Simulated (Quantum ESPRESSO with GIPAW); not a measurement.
# ¹⁹F powder pattern of BaGaBO₃F₂ at rest

BaGaBO₃F₂, hexagonal, space group P6₃/m (No. 176). The magnetic shielding tensors come from a GIPAW calculation (PBEsol, Quantum ESPRESSO), after the atoms had been relaxed in the given cell. Shifts (zero: CFCl₃) follow from the shieldings by a line fitted to 14 measured values of other solids, which scatter about it by 7.1 ppm. The plot shows what the F site would give in a powder that doesn't spin, from the shielding tensor alone; couplings to other nuclei are left out, and 0.38 ppm of broadening is added. The tensor is scaled by the slope of the line, as the shift is.

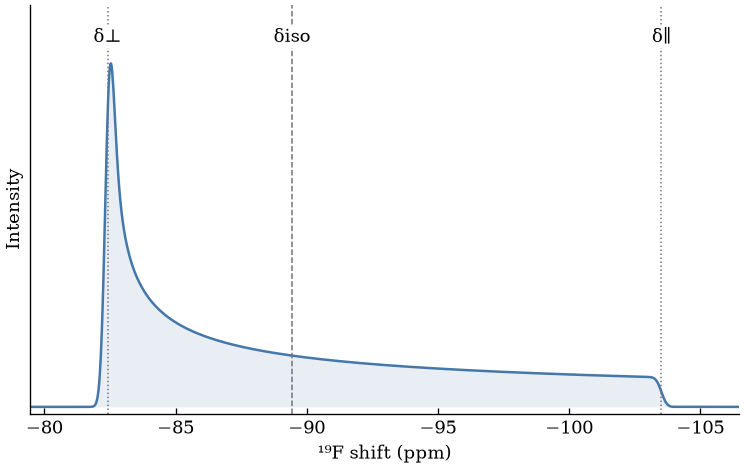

Each F atom has one Ga and three Ba at 1.97 to 2.87 Å. Two of the three principal shifts coincide, so the pattern has one high edge at δ⊥ = −82.4 ppm, where the field lies across the unique axis, and runs out at δ∥ = −103.5 ppm, where it lies along it. Far more crystallites have the axis across the field than along it, which is why the edge at δ⊥ is the high one. The span is 21.1 ppm and the skew 1.00; the mean of the three, −89.4 ppm, is where the line stands under fast magic-angle spinning. The most shielded direction (δ₃₃) points along the short bond to Ga.

Wall times in the study that this comes from, which may hold more runs than are used here (PBEsol, BaGaBO3F2, 16 atoms, k-mesh 3×3×2, cutoff 70 Ry), all on 4 MPI ranks of Arm Neoverse V1, shared host:

| program | run | wall time |
| --- | --- | --- |
| Quantum ESPRESSO's pw.x | SCF | 4 min |
| Quantum ESPRESSO's gipaw.x | NMR shieldings | 28 min |

Each time is that of one step. Some steps read the files of earlier runs, which need not all be listed here.

[This study's Quantum ESPRESSO runs used a patched development version (8.0dev).]
